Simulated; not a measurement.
## Run report: Fe, single-point calculation (part 1 of 2)

System: Fe (Im-3m, 2 atoms in the cell).
Method: DFT, HSE06, PAW, plane waves, scalar-relativistic, no spin polarisation (unnamed code).

The structure derives from an entry of the Crystallography Open Database. It belongs to a series of runs on one base structure; here: no spin polarisation. Figures and captions count atoms from 1; the log counts them from 0 in places.

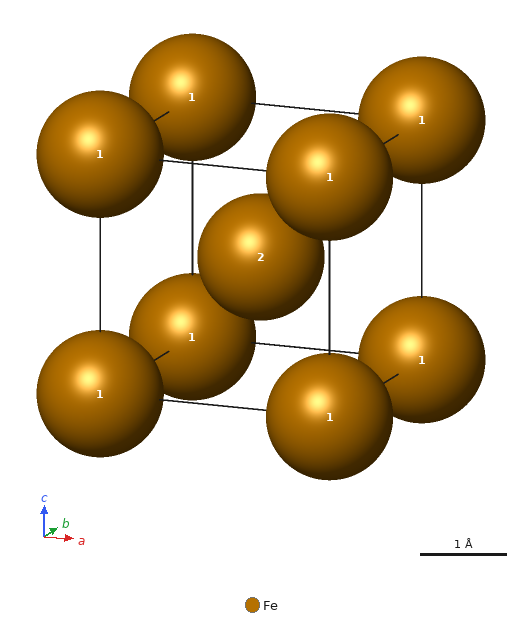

**Figure 1.** The structure (spheres-only view of the cell of the calculation, seen slightly off an axis; atoms are numbered from 1 in the order of the input).

The input
```yaml
crystal:
  lattice:
    - [2.898, 0.0, 0.0]
    - [0.0, 2.898, 0.0]
    - [0.0, 0.0, 2.898]
  atoms:
    - { symbol: Fe, position: [0.0, 0.0, 0.0] }
    - { symbol: Fe, position: [0.5, 0.5, 0.5] }
hamiltonian:
  xc: hse06
  pseudopotentials: { kind: paw }
basis:
  ecutwfc: 420
kpoints:
  mp_grid: { grid: [5, 5, 5] }
scf:
  occupations: { method: fermi_dirac, width: 0.05 }
  lower_state_search: "off"
output:
  forces: true
  stress: true
  write_density: true
  write_potential: true
  elf: true
  volumetric_format: npy
```

Machine: 4 threads of Arm Neoverse V2, 24 GiB of memory available, shared host.

Launch command:
```bash
dft run input.yaml --threads 4 --pin off --max-ram 10240MiB --backend cpu --events-out ev --progress --plain --runs-dir out
```

The program's output
```
Warning: output.stress: scf.convergence.dr2_threshold = 1e-7 eV (the SCF's general default) is looser than the 2e-10 eV advised for a printed stress (1e-10 eV for each atom of the cell: 2). What an SCF threshold leaves in a stress goes as its square root, and in the free energy as the threshold itself, and one threshold admits the most on a small cell: of the crystals measured, under no hybrid functional and no lock of the moments, on runs that ended without the residual-converged pass, on stresses that held no estimate of that error, the worst erred by over 100 MPa in a component at 1e-7 eV an atom and by under 5 at 1e-10. Set scf.convergence.dr2_threshold to 2e-10 eV or tighter. The threshold is an SCF's pass mark: one that does not reach it within its budget of iterations ends unconverged, or closes short of it on a stop that the run arms, and scf.convergence.dr2_threshold's page says what that costs each kind of run
Warning: output.stress: scf.exx.energy_threshold = 1e-6 eV is looser than the 2e-8 eV advised for a stress under a hybrid functional (1e-8 eV for each atom of the cell: 2). Every SCF of the exchange loop can meet its threshold on dr2 while the loop round them stops early: no threshold on dr2 bounds what that leaves in the stress. Set scf.exx.energy_threshold to 2e-8 eV or tighter. The threshold is the loop's pass mark: a loop that does not reach it within its budget of cycles ends unconverged, and scf.exx.energy_threshold's page has the law
Engine: dft, aarch64-unknown-linux-gnu
Pseudopotentials: kind: paw
Pseudopotential: Fe, paw, valence charge 16, recommended cutoff 420 eV (normal), Fe.paw
Functional definition: HSE06
  parameter a = 0.25
  parameter omega = 0.11/bohr
  exchange = pbe_x - a*pbe_x_sr(omega) + a*exact_x_sr(omega)
  correlation = pbe_c
Crystal: 2 atoms, lattice volume = 24.339 Å³
Basis set: ecut = 420 eV, 461 PW (Γ), exchange–correlation on 40×40×40 points (8 copies of the dense FFT grid, shifted against one another)
Bands: 20, of which v1, the nominal top of the filled ones, is band 16 counted from 1 (15 counted from 0)
Symmetry: 96 space group operations
Space group: Im-3m (ITA 229), of the structure as read, at distance tolerance 2.9e-5 Å
k-points: 10 of 125
Non-local potential: Fe, projectors of the file, l = 0: 3, l = 1: 2, l = 2: 3, l = 3: 1
PAW form: soft (Blöchl's): semilocal exchange-correlation on the pseudo side does not see the compensation charge
PAW frozen core: Fe, regenerated for the run's functional, and the local potential with it (the file was generated under x = pbe(κ = 0.804, μ = 0.2195149727645171), c = pbe(β = 0.06672455060314922))
PAW one-centre angular grid: Fe, 590 points (default); XC on 64 Gauss nodes
Initial density: superposition of atomic densities (neutral atoms: chi_scale 0, normalization atom), corrected by the library's trained network
Initial wavefunctions: pseudopotential atomic-orbital guess
Functional: x = pbe(κ = 0.804, μ = 0.2195149727645171), c = pbe(β = 0.06672455060314922), warm-up for x = pbe(κ = 0.804, μ = 0.2195149727645171) + 0.25 (exact − pbe) at short range (hse, ω = 0.20786987370883472 Å⁻¹), c = pbe(β = 0.06672455060314922); [...]
SCF iter   1: F=—  HF=-8959.702105 eV  |F-HF|=—  |Δ(HF+E_count)|=         —  Δρ=5.17e-3  dr2=3.86e-3  ethr=1.77e-3  ⟨swp⟩=5.4  Hψ=842  notcnv=0
preconditioner: auto → none  [metal: Δε(μ)=0.028 eV  Ē_g=3.556 eV  σ=0.050 eV  W_gap=0.14  n_scr=6 (ndim 8)  ℏωp=30.1 eV  f_vac=0.000  D(μ)=9.31/eV (n_scr^D=250)  sad-step TF]
SCF iter   2: F=—  HF=-8959.701783 eV  |F-HF|=—  |Δ(HF+E_count)|=   3.22e-4  Δρ=2.08e-3  dr2=6.53e-4  ethr=1.21e-5  ⟨swp⟩=3.3  Hψ=463  notcnv=0
iter 3 solved again at ethr=2.78e-8 eV; its pass at ethr=2.04e-6 eV (dr2=8.89e-6 eV) is discarded
SCF iter   3: F=—  HF=-8959.701784 eV  |F-HF|=—  |Δ(HF+E_count)|=   9.25e-7  Δρ=2.68e-4  dr2=6.51e-6  ethr=2.78e-8  ⟨swp⟩=4.3  Hψ=1017  notcnv=0
eigensolver tolerance schedule: the retry pair's looser diagonalisation over-reported the residual by 0.37 of it (diagonalisation noise at 0.37 of the residual, at the tolerance the schedule requests for it); recorded, not acted on — ethr = c·dr2/N_el stays at c = 1.0e-1
SCF iter   4: F=—  HF=-8959.701789 eV  |F-HF|=—  |Δ(HF+E_count)|=   4.89e-6  Δρ=5.11e-5  dr2=1.47e-7  ethr=2.03e-8  ⟨swp⟩=3.0  Hψ=469  notcnv=0
SCF iter   5: F=—  HF=-8959.701789 eV  |F-HF|=—  |Δ(HF+E_count)|=   4.63e-7  Δρ=7.83e-6  dr2=9.37e-9  ethr=4.61e-10  ⟨swp⟩=4.0  Hψ=589  notcnv=0
SCF iter   6: F=-8959.701789 eV  HF=-8959.701789 eV  |F-HF|=5.46e-12  |Δ(HF+E_count)|=  5.55e-10  Δρ=1.05e-6  dr2=7.02e-11  ethr=2.93e-11  ⟨swp⟩=3.2  Hψ=425  notcnv=0
SCF 1 converged in 6 iterations: F = -8959.701789 eV  dr2 = 7.02e-11
  greatest PAW one-centre occupation: 1.000 electrons in one spin orbital (limit 2), on the Fe atom at site 1 (counted from 0), in its partial waves of l = 0
Initial density: handed on by an earlier stage of this run
Initial wavefunctions: those handed on with the density
Functional: x = pbe(κ = 0.804, μ = 0.2195149727645171) + 0.25 (exact − pbe) at short range (hse, ω = 0.20786987370883472 Å⁻¹), c = pbe(β = 0.06672455060314922); HSE06 as pw.x's `hse` composes it (authors' and Libxc's form: `xc: wpbeh`)
Exchange kernel: α = 0.2500, screened, ω = 0.2079 Å⁻¹, Wigner–Seitz truncation, v(0) = 1022.8583 eV·Å³, q-mesh 5×5×5, nearest image of the exchange supercell L = 14.49 Å, pair-density grid 18×18×18, without the augmentation charges, whose exchange is taken in its separable form by FFT convolution over the k-point  [...]
Frozen-core exchange: fock
iter 1 solved again at ethr=1.45e-4 eV; its pass at ethr=1.00e-1 eV (dr2=4.66e-2 eV) is discarded
SCF iter   1: F=—  HF=-8952.697658 eV  |F-HF|=—  |Δ(HF+E_count)|=         —  Δρ=2.51e-2  dr2=1.54e-1  ethr=1.45e-4  ⟨swp⟩=3.0  Hψ=870  notcnv=0
Mixer restart at iter 1: flushing history
preconditioner: auto → none  [metal: Δε(μ)=0.022 eV  Ē_g=4.465 eV  σ=0.050 eV  W_gap=0.11  n_scr=6 (ndim 8)  ℏωp=30.1 eV  f_vac=0.000  D(μ)=6.52/eV (n_scr^D=146)]
SCF iter   2: F=—  HF=-8952.685601 eV  |F-HF|=—  |Δ(HF+E_count)|=   1.21e-2  Δρ=2.22e-2  dr2=1.45e-1  ethr=1.45e-4  ⟨swp⟩=4.0  Hψ=677  notcnv=0
SCF iter   3: F=—  HF=-8952.679995 eV  |F-HF|=—  |Δ(HF+E_count)|=   5.61e-3  Δρ=1.58e-2  dr2=1.04e-1  ethr=1.45e-4  ⟨swp⟩=4.0  Hψ=657  notcnv=0
SCF iter   4: F=—  HF=-8952.668189 eV  |F-HF|=—  |Δ(HF+E_count)|=   1.18e-2  Δρ=2.51e-3  dr2=6.60e-2  ethr=1.16e-4  ⟨swp⟩=3.6  Hψ=514  notcnv=0
SCF iter   5: F=—  HF=-8952.668130 eV  |F-HF|=—  |Δ(HF+E_count)|=   5.90e-5  Δρ=4.04e-4  dr2=2.82e-5  ethr=1.21e-6  ⟨swp⟩=3.2  Hψ=481  notcnv=0
SCF iter   6: F=—  HF=-8952.668123 eV  |F-HF|=—  |Δ(HF+E_count)|=   6.75e-6  Δρ=4.88e-5  dr2=4.31e-7  ethr=8.82e-8  ⟨swp⟩=3.4  Hψ=438  notcnv=0
SCF iter   7: F=—  HF=-8952.668123 eV  |F-HF|=—  |Δ(HF+E_count)|=   7.65e-8  Δρ=2.78e-5  dr2=1.31e-7  ethr=1.35e-9  ⟨swp⟩=4.0  Hψ=602  notcnv=0
SCF iter   8: F=-8952.668123 eV  HF=-8952.668123 eV  |F-HF|=1.65e-7  |Δ(HF+E_count)|=   2.40e-8  Δρ=1.22e-5  dr2=2.49e-8  ethr=4.10e-10  ⟨swp⟩=2.5  Hψ=381  notcnv=0
SCF 2 converged in 8 iterations: F = -8952.668123 eV  dr2 = 2.49e-8
[... from here on the iterations of each SCF are left out, up to the last one ...]
hybrid outer 1: dexx = +4.366e-2 eV, tail = 1.64e-1 eV
Exchange kernel: α = 0.2500, screened, ω = 0.2079 Å⁻¹, Wigner–Seitz truncation, v(0) = 1022.8583 eV·Å³, q-mesh 5×5×5, nearest image of the exchange supercell L = 14.49 Å, pair-density grid 18×18×18, without the augmentation charges, whose exchange is taken in its separable form by FFT convolution over the k-point  [...]
Frozen-core exchange: fock
preconditioner: auto → none  [insulator: Δε(μ)=0.134 eV  Ē_g=4.459 eV  σ=0.050 eV  W_gap=0.55  n_scr=6 (ndim 8)  ℏωp=30.1 eV  f_vac=0.000  D(μ)=3.87/eV (n_scr^D=80)]
SCF 3 converged in 7 iterations: F = -8952.757582 eV  dr2 = 3.06e-10
  Residual-converged pass: ⟨swp⟩=3.1  Hψ=492  notcnv=0  max |occ|·‖R‖ = 2.4e-6 eV (tolerance 2.4e-6 eV)  dr2=1.67e-10  dr2_onsite=4.98e-10  max |Δocc| = 2.8e-11
hybrid outer 2: dexx = +4.132e-2 eV, tail = 1.59e0 eV, Δε = 2.19e-1 eV (about 2.95e-1 eV left of the loop's levels)
Exchange kernel: α = 0.2500, screened, ω = 0.2079 Å⁻¹, Wigner–Seitz truncation, v(0) = 1022.8583 eV·Å³, q-mesh 5×5×5, nearest image of the exchange supercell L = 14.49 Å, pair-density grid 18×18×18, without the augmentation charges, whose exchange is taken in its separable form by FFT convolution over the k-point  [...]
Frozen-core exchange: fock
preconditioner: auto → none  [insulator: Δε(μ)=0.168 eV  Ē_g=4.514 eV  σ=0.050 eV  W_gap=0.68  n_scr=6 (ndim 8)  ℏωp=30.1 eV  f_vac=0.000  D(μ)=3.26/eV (n_scr^D=56)]
SCF 4 converged in 5 iterations: F = -8952.824766 eV  dr2 = 5.11e-9
  Residual-converged pass: ⟨swp⟩=3.1  Hψ=409  notcnv=0  max |occ|·‖R‖ = 2.4e-6 eV (tolerance 2.4e-6 eV)  dr2=5.14e-9  dr2_onsite=6.73e-9  max |Δocc| = 1.4e-11
hybrid outer 3: dexx = +2.267e-2 eV, tail = 8.99e-1 eV, Δε = 2.22e-1 eV (about 3.26e-1 eV left of the loop's levels), ΔF = 4.89e-29 eV/Å (tail 1.75e-27)
Exchange kernel: α = 0.2500, screened, ω = 0.2079 Å⁻¹, Wigner–Seitz truncation, v(0) = 1022.8583 eV·Å³, q-mesh 5×5×5, nearest image of the exchange supercell L = 14.49 Å, pair-density grid 18×18×18, without the augmentation charges, whose exchange is taken in its separable form by FFT convolution over the k-point  [...]
Frozen-core exchange: fock
preconditioner: auto → none  [metal: Δε(μ)=0.095 eV  Ē_g=4.545 eV  σ=0.050 eV  W_gap=0.44  n_scr=6 (ndim 8)  ℏωp=30.1 eV  f_vac=0.000  D(μ)=3.97/eV (n_scr^D=80)]
SCF 5 converged in 5 iterations: F = -8952.862369 eV  dr2 = 2.72e-10
  Residual-converged pass: ⟨swp⟩=3.0  Hψ=423  notcnv=0  max |occ|·‖R‖ = 2.4e-6 eV (tolerance 2.4e-6 eV)  dr2=2.70e-10  dr2_onsite=6.38e-10  max |Δocc| = 8.7e-12
hybrid outer 4: dexx = +9.467e-3 eV, tail = 3.16e-2 eV, Δε = 1.37e-1 eV (about 4.20e-1 eV left of the loop's levels), ΔF = 1.63e-29 eV/Å (tail 3.55e-28)
Exchange kernel: α = 0.2500, screened, ω = 0.2079 Å⁻¹, Wigner–Seitz truncation, v(0) = 1022.8583 eV·Å³, q-mesh 5×5×5, nearest image of the exchange supercell L = 14.49 Å, pair-density grid 18×18×18, without the augmentation charges, whose exchange is taken in its separable form by FFT convolution over the k-point  [...]
Frozen-core exchange: fock
preconditioner: auto → none  [metal: Δε(μ)=0.145 eV  Ē_g=4.584 eV  σ=0.050 eV  W_gap=0.49  n_scr=6 (ndim 8)  ℏωp=30.1 eV  f_vac=0.000  D(μ)=4.72/eV (n_scr^D=80)]
SCF 6 converged in 4 iterations: F = -8952.879817 eV  dr2 = 5.43e-9
  Residual-converged pass: ⟨swp⟩=3.2  Hψ=413  notcnv=0  max |occ|·‖R‖ = 2.4e-6 eV (tolerance 2.4e-6 eV)  dr2=5.40e-9  dr2_onsite=1.83e-9  max |Δocc| = 1.2e-11
hybrid outer 5: dexx = +7.647e-3 eV, tail = 6.37e-2 eV, Δε = 8.57e-2 eV (about 2.31e-1 eV left of the loop's levels), ΔF = 6.68e-29 eV/Å (tail 8.41e-28)
Exchange kernel: α = 0.2500, screened, ω = 0.2079 Å⁻¹, Wigner–Seitz truncation, v(0) = 1022.8583 eV·Å³, q-mesh 5×5×5, nearest image of the exchange supercell L = 14.49 Å, pair-density grid 18×18×18, without the augmentation charges, whose exchange is taken in its separable form by FFT convolution over the k-point  [...]
Frozen-core exchange: fock
preconditioner: auto → none  [metal: Δε(μ)=0.055 eV  Ē_g=4.593 eV  σ=0.050 eV  W_gap=0.27  n_scr=6 (ndim 8)  ℏωp=30.1 eV  f_vac=0.000  D(μ)=4.58/eV (n_scr^D=80)]
SCF 7 converged in 4 iterations: F = -8952.894857 eV  dr2 = 1.98e-9
  Residual-converged pass: ⟨swp⟩=3.4  Hψ=444  notcnv=0  max |occ|·‖R‖ = 2.3e-6 eV (tolerance 2.4e-6 eV)  dr2=1.96e-9  dr2_onsite=6.62e-10  max |Δocc| = 4.0e-11
hybrid outer 6: dexx = +7.106e-3 eV, tail = 1.91e-1 eV, Δε = 9.30e-2 eV (about 2.50e-1 eV left of the loop's levels), ΔF = 4.75e-29 eV/Å (tail 1.27e-27)
Exchange kernel: α = 0.2500, screened, ω = 0.2079 Å⁻¹, Wigner–Seitz truncation, v(0) = 1022.8583 eV·Å³, q-mesh 5×5×5, nearest image of the exchange supercell L = 14.49 Å, pair-density grid 18×18×18, without the augmentation charges, whose exchange is taken in its separable form by FFT convolution over the k-point  [...]
Frozen-core exchange: fock
preconditioner: auto → none  [metal: Δε(μ)=0.045 eV  Ē_g=4.616 eV  σ=0.050 eV  W_gap=0.22  n_scr=6 (ndim 8)  ℏωp=30.1 eV  f_vac=0.000  D(μ)=4.35/eV (n_scr^D=80)]
SCF 8 converged in 4 iterations: F = -8952.908923 eV  dr2 = 1.67e-9
  Residual-converged pass: ⟨swp⟩=3.1  Hψ=434  notcnv=0  max |occ|·‖R‖ = 2.2e-6 eV (tolerance 2.4e-6 eV)  dr2=1.68e-9  dr2_onsite=6.54e-10  max |Δocc| = 4.2e-11
hybrid outer 7: dexx = +7.084e-3 eV, tail = 4.41e0 eV, Δε = 9.34e-2 eV (about 2.45e0 eV left of the loop's levels), ΔF = 5.68e-29 eV/Å (tail 3.60e-26)
Exchange kernel: α = 0.2500, screened, ω = 0.2079 Å⁻¹, Wigner–Seitz truncation, v(0) = 1022.8583 eV·Å³, q-mesh 5×5×5, nearest image of the exchange supercell L = 14.49 Å, pair-density grid 18×18×18, without the augmentation charges, whose exchange is taken in its separable form by FFT convolution over the k-point  [...]
Frozen-core exchange: fock
preconditioner: auto → none  [metal: Δε(μ)=0.083 eV  Ē_g=4.641 eV  σ=0.050 eV  W_gap=0.35  n_scr=6 (ndim 8)  ℏωp=30.1 eV  f_vac=0.000  D(μ)=4.45/eV (n_scr^D=80)]
SCF 9 converged in 4 iterations: F = -8952.922425 eV  dr2 = 2.00e-9
  Residual-converged pass: ⟨swp⟩=3.3  Hψ=442  notcnv=0  max |occ|·‖R‖ = 2.4e-6 eV (tolerance 2.4e-6 eV)  dr2=2.00e-9  dr2_onsite=8.70e-10  max |Δocc| = 1.6e-11
hybrid outer 8: dexx = +5.603e-3 eV, tail = 4.06e0 eV, Δε = 1.15e-1 eV (about 2.94e0 eV left of the loop's levels), ΔF = 7.23e-29 eV/Å (tail 4.58e-26)
Exchange kernel: α = 0.2500, screened, ω = 0.2079 Å⁻¹, Wigner–Seitz truncation, v(0) = 1022.8583 eV·Å³, q-mesh 5×5×5, nearest image of the exchange supercell L = 14.49 Å, pair-density grid 18×18×18, without the augmentation charges, whose exchange is taken in its separable form by FFT convolution over the k-point  [...]
Frozen-core exchange: fock
preconditioner: auto → none  [metal: Δε(μ)=0.060 eV  Ē_g=4.651 eV  σ=0.050 eV  W_gap=0.29  n_scr=6 (ndim 8)  ℏωp=30.1 eV  f_vac=0.000  D(μ)=5.27/eV (n_scr^D=92)]
SCF 10 converged in 4 iterations: F = -8952.933300 eV  dr2 = 3.69e-9
  Residual-converged pass: ⟨swp⟩=3.8  Hψ=535  notcnv=0  max |occ|·‖R‖ = 2.4e-6 eV (tolerance 2.4e-6 eV)  dr2=3.48e-9  dr2_onsite=3.38e-9  max |Δocc| = 6.0e-11
hybrid outer 9: dexx = +6.041e-3 eV, tail = inf eV, Δε = 9.70e-2 eV (about 9.62e-1 eV left of the loop's levels), ΔF = 2.21e-29 eV/Å (tail inf)
Exchange kernel: α = 0.2500, screened, ω = 0.2079 Å⁻¹, Wigner–Seitz truncation, v(0) = 1022.8583 eV·Å³, q-mesh 5×5×5, nearest image of the exchange supercell L = 14.49 Å, pair-density grid 18×18×18, without the augmentation charges, whose exchange is taken in its separable form by FFT convolution over the k-point  [...]
Frozen-core exchange: fock
preconditioner: auto → none  [metal: Δε(μ)=0.038 eV  Ē_g=4.685 eV  σ=0.050 eV  W_gap=0.18  n_scr=6 (ndim 8)  ℏωp=30.1 eV  f_vac=0.000  D(μ)=5.17/eV (n_scr^D=92)]
SCF 11 converged in 5 iterations: F = -8952.947368 eV  dr2 = 1.03e-9
  Residual-converged pass: ⟨swp⟩=3.1  Hψ=461  notcnv=0  max |occ|·‖R‖ = 2.2e-6 eV (tolerance 2.4e-6 eV)  dr2=1.00e-9  dr2_onsite=4.13e-9  max |Δocc| = 2.7e-12
hybrid outer 10: dexx = +1.092e-2 eV, tail = inf eV, Δε = 7.06e-2 eV (about 7.00e-1 eV left of the loop's levels), ΔF = 4.55e-29 eV/Å (tail inf)
Exchange kernel: α = 0.2500, screened, ω = 0.2079 Å⁻¹, Wigner–Seitz truncation, v(0) = 1022.8583 eV·Å³, q-mesh 5×5×5, nearest image of the exchange supercell L = 14.49 Å, pair-density grid 18×18×18, without the augmentation charges, whose exchange is taken in its separable form by FFT convolution over the k-point  [...]
Frozen-core exchange: fock
preconditioner: auto → none  [insulator: Δε(μ)=0.161 eV  Ē_g=4.724 eV  σ=0.050 eV  W_gap=0.67  n_scr=6 (ndim 8)  ℏωp=30.1 eV  f_vac=0.000  D(μ)=4.04/eV (n_scr^D=80)]
SCF 12 converged in 6 iterations: F = -8952.971688 eV  dr2 = 1.15e-11
  Residual-converged pass: ⟨swp⟩=2.1  Hψ=330  notcnv=0  max |occ|·‖R‖ = 2.3e-6 eV (tolerance 2.4e-6 eV)  dr2=1.14e-11  dr2_onsite=6.45e-11  max |Δocc| = 3.6e-13
hybrid outer 11: dexx = +1.495e-2 eV, tail = inf eV, Δε = 9.75e-2 eV (about 1.94e1 eV left of the loop's levels), ΔF = 3.17e-29 eV/Å (tail inf)
Exchange kernel: α = 0.2500, screened, ω = 0.2079 Å⁻¹, Wigner–Seitz truncation, v(0) = 1022.8583 eV·Å³, q-mesh 5×5×5, nearest image of the exchange supercell L = 14.49 Å, pair-density grid 18×18×18, without the augmentation charges, whose exchange is taken in its separable form by FFT convolution over the k-point  [...]
Frozen-core exchange: fock
preconditioner: auto → none  [metal: Δε(μ)=0.016 eV  Ē_g=4.771 eV  σ=0.050 eV  W_gap=0.08  n_scr=6 (ndim 8)  ℏωp=30.1 eV  f_vac=0.000  D(μ)=4.85/eV (n_scr^D=80)]
```

Timing: the unnamed-code run behind this (2 atoms in its input) took 13 s on 4 threads of Arm Neoverse V2. The machine was shared, and the unnamed code was a development build.
